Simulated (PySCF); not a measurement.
# Th⁸²⁺, Pa⁸³⁺, U⁸⁴⁺: ionisation energies with spin-orbit coupling

Wanted: the ionisation energy of these ions, up a ladder of methods.

Method: two-component X2C-1e, generalised determinants. Code: PySCF 2.14.0.

**1. The atom as given**

* Elements: thorium (Z = 90), protactinium (Z = 91), uranium (Z = 92)
* Basis: one for each species, given in its step
* Hamiltonian: two-component X2C-1e, Gaussian nucleus, no Breit or QED terms; spin-orbit coupling, run by run: off; screened by Boettger's factors
* Core shells frozen in the correlated runs: none (for Th⁸²⁺)
* State 1: Th⁸²⁺: [He] 2s2 2p4; 2p1/2 filled at m_j = -1/2, +1/2; 2p3/2 filled at m_j = +1/2, +3/2
* State 2: Pa⁸³⁺: [He] 2s2 2p4; 2p1/2 filled at m_j = -1/2, +1/2; 2p3/2 filled at m_j = +1/2, +3/2
* State 3: U⁸⁴⁺: [He] 2s2 2p4; 2p1/2 filled at m_j = -1/2, +1/2; 2p3/2 filled at m_j = +1/2, +3/2
* Needed too, but not shown: Th⁸³⁺ [He] 2s2 2p3 (4S), Pa⁸⁴⁺ [He] 2s2 2p3 (4S), U⁸⁵⁺ [He] 2s2 2p3 (4S)
* Methods: GHF, GMP2

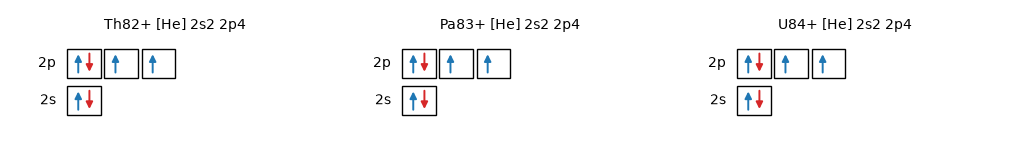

Occupation of the outer shells (arrows by Hund's rule).

A driver program built on PySCF's X2C-1e integrals ran all steps in one process from the settings above; there is no separate input file.

The driver's launch:

```console
> OMP_NUM_THREADS=1 python sorun2.py TASK.json OUT
```

The integrals over 108 functions and the set-up took 0.59 s of CPU time.

**2. Th⁸²⁺**

Basis: an even-tempered Gaussian basis (16 s from 78 bohr⁻², ratio 2.4; 13 p from 100 bohr⁻², ratio 2.4; 5 d from 340 bohr⁻², ratio 2.6; 4 f from 510 bohr⁻², ratio 2.6).

Level: GHF (spin-free).

The log of the run:

```text
cycle= 1 E= -15335.6095182447  delta_E= -1.53e+04  |FDS-SDF|= 1.02
cycle= 2 E= -15335.6379313860  delta_E= -0.0284  |FDS-SDF|= 0.0164
cycle= 3 E= -15335.6379394000  delta_E= -8.01e-06  |FDS-SDF|= 0.000357
cycle= 4 E= -15335.6379394036  delta_E= -3.6e-09  |FDS-SDF|= 5.55e-06
```

It took 4 s on 1 thread of AMD EPYC 7R43, shared host, the integrals not counted.

Occupied spinors (without spin-orbit coupling the j labels only name the start):

```
spinor shell  electrons  mean energy (eV)  weight of the nominal j  rms radius (bohr)
       1s1/2          2         -119755.4                    1.000             0.0158
       2s1/2          2          -29108.5                    1.000             0.0624
       2p3/2          2          -25962.7                    0.833             0.0583
       2p1/2          2          -25909.5                    0.667             0.0583
```

M_J = 2, ⟨J²⟩ = 6.000, ⟨L²⟩ = 2.000, ⟨S²⟩ = 2.000.

Level: GMP2 (spin-free).

The driver printed no log here.

Time after the integrals: 1.2 s (1 thread of AMD EPYC 7R43, shared host).

With 8 electrons correlated and 20 very high virtual spinors dropped, the MP2 correlation energy is -0.35982 hartree. Largest pairs: 1s1/2-1s1/2 -0.0742, 2p3/2-2s1/2 -0.0610, 2p1/2-2p3/2 -0.0583, 2p1/2-2s1/2 -0.0464, 2p1/2-2p1/2 -0.0275.

At this charge the one-electron X2C treatment keeps the bare 1/r₁₂, with no two-electron picture change or Breit term, which inflates the 1s pair energies well beyond their four-component values.

Level: GHF (screened spin-orbit).

The log of the run:

```text
cycle= 1 E= -15460.6320490145  delta_E= -1.55e+04  |FDS-SDF|= 1.1
cycle= 2 E= -15460.6563542814  delta_E= -0.0243  |FDS-SDF|= 0.0362
cycle= 3 E= -15460.6564431904  delta_E= -8.89e-05  |FDS-SDF|= 0.00335
cycle= 4 E= -15460.6564440476  delta_E= -8.57e-07  |FDS-SDF|= 3.98e-05
cycle= 5 E= -15460.6564440477  delta_E= -9.09e-11  |FDS-SDF|= 3.11e-07
```

It took 8.8 s on 1 thread of AMD EPYC 7R43, shared host, the integrals not counted.

Occupied spinors:

```
spinor shell  electrons  mean energy (eV)  weight of the nominal j  rms radius (bohr)
       1s1/2          2         -119648.5                    1.000             0.0158
       2s1/2          2          -29076.9                    1.000             0.0625
       2p1/2          2          -28550.7                    1.000             0.0522
       2p3/2          2          -24965.1                    1.000             0.0608
```

M_J = 2, ⟨J²⟩ = 6.000, ⟨L²⟩ = 3.351, ⟨S²⟩ = 1.389.

Level: GMP2 (screened spin-orbit).

No log was kept for this step.

Time after the integrals: 0.47 s (1 thread of AMD EPYC 7R43, shared host).

With 8 electrons correlated and 20 very high virtual spinors dropped, the MP2 correlation energy is -0.37040 hartree. Largest pairs: 1s1/2-1s1/2 -0.0738, 2p1/2-2p3/2 -0.0600, 2p3/2-2s1/2 -0.0593, 2p1/2-2s1/2 -0.0485, 2p1/2-2p1/2 -0.0282.

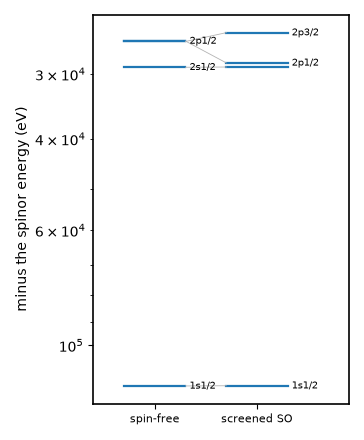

The highest 4 spinor levels of Th⁸²⁺ on a logarithmic scale, without and with spin-orbit coupling.

**3. Pa⁸³⁺: the ladder of methods**

Basis: an uncontracted even-tempered set (16 s from 80 bohr⁻², ratio 2.4; 14 p from 100 bohr⁻², ratio 2.4; 5 d from 340 bohr⁻², ratio 2.6; 4 f from 520 bohr⁻², ratio 2.6).

Level: GHF (spin-free).

The log of the run:

```text
cycle= 1 E= -15733.6184757847  delta_E= -1.57e+04  |FDS-SDF|= 1.03
cycle= 2 E= -15733.6470721528  delta_E= -0.0286  |FDS-SDF|= 0.0163
cycle= 3 E= -15733.6470800619  delta_E= -7.91e-06  |FDS-SDF|= 0.000354
cycle= 4 E= -15733.6470800654  delta_E= -3.5e-09  |FDS-SDF|= 5.44e-06
```

It took 4.2 s on 1 thread of AMD EPYC 7R43, shared host, the integrals not counted.

Occupied spinors (without spin-orbit coupling the j labels only name the start):

```
spinor shell  electrons  mean energy (eV)  weight of the nominal j  rms radius (bohr)
       1s1/2          2         -122921.1                    1.000             0.0155
       2s1/2          2          -29926.0                    1.000             0.0614
       2p3/2          2          -26615.8                    0.833             0.0575
       2p1/2          2          -26561.9                    0.667             0.0575
```

M_J = 2, ⟨J²⟩ = 6.000, ⟨L²⟩ = 2.000, ⟨S²⟩ = 2.000.

Level: GMP2 (spin-free).

The driver printed no log here.

It took 1.1 s on 1 thread of AMD EPYC 7R43, shared host, the integrals not counted.

With 8 electrons correlated and 26 very high virtual spinors dropped, the MP2 correlation energy is -0.36305 hartree. Largest pairs: 1s1/2-1s1/2 -0.0755, 2p3/2-2s1/2 -0.0613, 2p1/2-2p3/2 -0.0586, 2p1/2-2s1/2 -0.0467, 2p1/2-2p1/2 -0.0276.

Level: GHF (screened spin-orbit).

The log of the run:

```text
cycle= 1 E= -15866.5690919892  delta_E= -1.59e+04  |FDS-SDF|= 1.12
cycle= 2 E= -15866.5936124885  delta_E= -0.0245  |FDS-SDF|= 0.0353
cycle= 3 E= -15866.5936936854  delta_E= -8.12e-05  |FDS-SDF|= 0.00312
cycle= 4 E= -15866.5936944054  delta_E= -7.2e-07  |FDS-SDF|= 3.64e-05
cycle= 5 E= -15866.5936944055  delta_E= -6.91e-11  |FDS-SDF|= 2.91e-07
```

It took 9.4 s on 1 thread of AMD EPYC 7R43, shared host, the integrals not counted.

Occupied spinors:

```
spinor shell  electrons  mean energy (eV)  weight of the nominal j  rms radius (bohr)
       1s1/2          2         -122808.2                    1.000             0.0155
       2s1/2          2          -29892.6                    1.000             0.0615
       2p1/2          2          -29356.3                    1.000             0.0513
       2p3/2          2          -25570.4                    1.000             0.0601
```

M_J = 2, ⟨J²⟩ = 6.000, ⟨L²⟩ = 3.354, ⟨S²⟩ = 1.390.

Level: GMP2 (screened spin-orbit).

No log was kept for this step.

Time after the integrals: 0.45 s (1 thread of AMD EPYC 7R43, shared host).

With 8 electrons correlated and 26 very high virtual spinors dropped, the MP2 correlation energy is -0.37409 hartree. Largest pairs: 1s1/2-1s1/2 -0.0751, 2p1/2-2p3/2 -0.0602, 2p3/2-2s1/2 -0.0596, 2p1/2-2s1/2 -0.0490, 2p1/2-2p1/2 -0.0284.

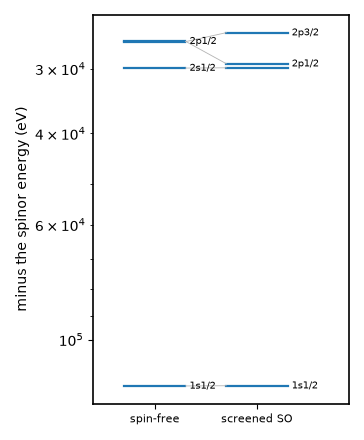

The highest 4 spinor levels of Pa⁸³⁺ on a logarithmic scale, without and with spin-orbit coupling.

**4. U⁸⁴⁺: the ladder of methods**

Basis: an even-tempered Gaussian basis (16 s from 82 bohr⁻², ratio 2.4; 13 p from 110 bohr⁻², ratio 2.4; 5 d from 350 bohr⁻², ratio 2.6; 4 f from 530 bohr⁻², ratio 2.6).

Level: GHF (spin-free).

The log of the run:

```text
cycle= 1 E= -16138.7584309640  delta_E= -1.61e+04  |FDS-SDF|= 1.05
cycle= 2 E= -16138.7872172817  delta_E= -0.0288  |FDS-SDF|= 0.0167
cycle= 3 E= -16138.7872250875  delta_E= -7.81e-06  |FDS-SDF|= 0.000357
cycle= 4 E= -16138.7872250909  delta_E= -3.39e-09  |FDS-SDF|= 5.47e-06
```

Time after the integrals: 4 s (1 thread of AMD EPYC 7R43, shared host).

Occupied spinors (without spin-orbit coupling the j labels only name the start):

| spinor shell | electrons | mean energy (eV) | weight of the nominal j | rms radius (bohr) |
| --- | --- | --- | --- | --- |
| 1s1/2 | 2 | -126145.9 | 1.000 | 0.0152 |
| 2s1/2 | 2 | -30760.8 | 1.000 | 0.0605 |
| 2p3/2 | 2 | -27278.5 | 0.833 | 0.0567 |
| 2p1/2 | 2 | -27223.9 | 0.667 | 0.0568 |

M_J = 2, ⟨J²⟩ = 6.000, ⟨L²⟩ = 2.000, ⟨S²⟩ = 2.000.

Level: GMP2 (spin-free).

The driver printed no log here.

It took 1.2 s on 1 thread of AMD EPYC 7R43, shared host, the integrals not counted.

With 8 electrons correlated and 20 very high virtual spinors dropped, the MP2 correlation energy is -0.36622 hartree. Largest pairs: 1s1/2-1s1/2 -0.0768, 2p3/2-2s1/2 -0.0615, 2p1/2-2p3/2 -0.0588, 2p1/2-2s1/2 -0.0469, 2p1/2-2p1/2 -0.0277.

Level: GHF (screened spin-orbit).

The log of the run:

```text
cycle= 1 E= -16280.0000877684  delta_E= -1.63e+04  |FDS-SDF|= 1.16
cycle= 2 E= -16280.0248427568  delta_E= -0.0248  |FDS-SDF|= 0.0352
cycle= 3 E= -16280.0249170330  delta_E= -7.43e-05  |FDS-SDF|= 0.00297
cycle= 4 E= -16280.0249176387  delta_E= -6.06e-07  |FDS-SDF|= 3.4e-05
cycle= 5 E= -16280.0249176388  delta_E= -5.09e-11  |FDS-SDF|= 2.78e-07
```

Time after the integrals: 9.9 s (1 thread of AMD EPYC 7R43, shared host).

Occupied spinors:

| spinor shell | electrons | mean energy (eV) | weight of the nominal j | rms radius (bohr) |
| --- | --- | --- | --- | --- |
| 1s1/2 | 2 | -126026.8 | 1.000 | 0.0152 |
| 2s1/2 | 2 | -30725.6 | 1.000 | 0.0605 |
| 2p1/2 | 2 | -30178.1 | 1.000 | 0.0505 |
| 2p3/2 | 2 | -26183.5 | 1.000 | 0.0593 |

M_J = 2, ⟨J²⟩ = 6.000, ⟨L²⟩ = 3.358, ⟨S²⟩ = 1.392.

Level: GMP2 (screened spin-orbit).

This step left no log, only its results.

Time after the integrals: 0.54 s (1 thread of AMD EPYC 7R43, shared host).

With 8 electrons correlated and 20 very high virtual spinors dropped, the MP2 correlation energy is -0.37777 hartree. Largest pairs: 1s1/2-1s1/2 -0.0765, 2p1/2-2p3/2 -0.0604, 2p3/2-2s1/2 -0.0598, 2p1/2-2s1/2 -0.0494, 2p1/2-2p1/2 -0.0286.

**5. The energy differences**

Ionisation energy: Th⁸²⁺ [He] 2s2 2p4 [2p1/2^2 2p3/2^2, M_J = 2] → Th⁸³⁺ [He] 2s2 2p3 [2p1/2^2 2p3/2^1, M_J = 3/2].

```
                    method  value (eV)  less the reference (eV)
           GHF (spin-free)     25866.9                   +926.9
          GMP2 (spin-free)     25868.8                   +928.8
 GHF (screened spin-orbit)     24962.8                    +22.8
GMP2 (screened spin-orbit)     24963.5                    +23.5
```

Reference: 24940 ± 170 eV (theoretical estimate listed by NIST; NIST Atomic Spectra Database, ionization energies). For this ion Breit and QED terms and the two-electron picture change, all absent here, are large against electron correlation. The spin-free rows have the spin-orbit operator switched off.

Ionisation energy: Pa⁸³⁺ [He] 2s2 2p4 [2p1/2^2 2p3/2^2, M_J = 2] → Pa⁸⁴⁺ [He] 2s2 2p3 [2p1/2^2 2p3/2^1, M_J = 3/2].

```
                    method  value (eV)  less the reference (eV)
           GHF (spin-free)     26518.7                   +978.7
          GMP2 (spin-free)     26520.7                   +980.7
 GHF (screened spin-orbit)     25568.1                    +28.1
GMP2 (screened spin-orbit)     25568.8                    +28.8
```

Reference: 25540 ± 190 eV (theoretical estimate listed by NIST; NIST Atomic Spectra Database, ionization energies). For this ion Breit and QED terms and the two-electron picture change, all absent here, are large against electron correlation. The spin-free rows have the spin-orbit operator switched off.

Ionisation energy: U⁸⁴⁺ [He] 2s2 2p4 [2p1/2^2 2p3/2^2, M_J = 2] → U⁸⁵⁺ [He] 2s2 2p3 [2p1/2^2 2p3/2^1, M_J = 3/2].

```
                    method  value (eV)  less the reference (eV)
           GHF (spin-free)     27180.2                  +1030.2
          GMP2 (spin-free)     27182.1                  +1032.1
 GHF (screened spin-orbit)     26181.2                    +31.2
GMP2 (screened spin-orbit)     26181.9                    +31.9
```

Reference: 26150 ± 200 eV (theoretical estimate listed by NIST; NIST Atomic Spectra Database, ionization energies). For this ion Breit and QED terms and the two-electron picture change, all absent here, are large against electron correlation. The spin-free rows have the spin-orbit operator switched off.

The differences also use runs on Th⁸³⁺ [He] 2s2 2p3 (4S), Pa⁸⁴⁺ [He] 2s2 2p3 (4S), U⁸⁵⁺ [He] 2s2 2p3 (4S), which are not shown here.

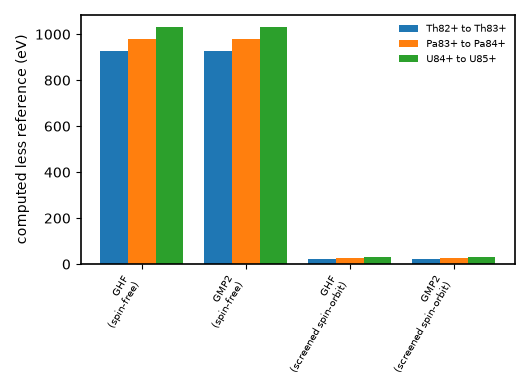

Computed less reference values by method, where the reference is not like for like or is itself uncertain.

**6. Outcome**

| quantity | value |
| --- | --- |
| ionisation energy, Th⁸²⁺ | GHF (spin-free) 25866.9, GMP2 (screened spin-orbit) 24963.5 eV; reference 24940 ± 170 |
| ionisation energy, Pa⁸³⁺ | GHF (spin-free) 26518.7, GMP2 (screened spin-orbit) 25568.8 eV; reference 25540 ± 190 |
| ionisation energy, U⁸⁴⁺ | GHF (spin-free) 27180.2, GMP2 (screened spin-orbit) 26181.9 eV; reference 26150 ± 200 |

In words: For the first difference the methods span 905.96 eV, from GHF (screened spin-orbit) (24962.8) to GMP2 (spin-free) (25868.8). The reference is uncertain or not like for like (spin-orbit coupling or other relativistic terms), so no ranking of close methods is drawn. Spin-orbit coupling moves the first difference by -905.272 eV at GMP2. All values hold for this basis alone; no basis-set limit was taken.
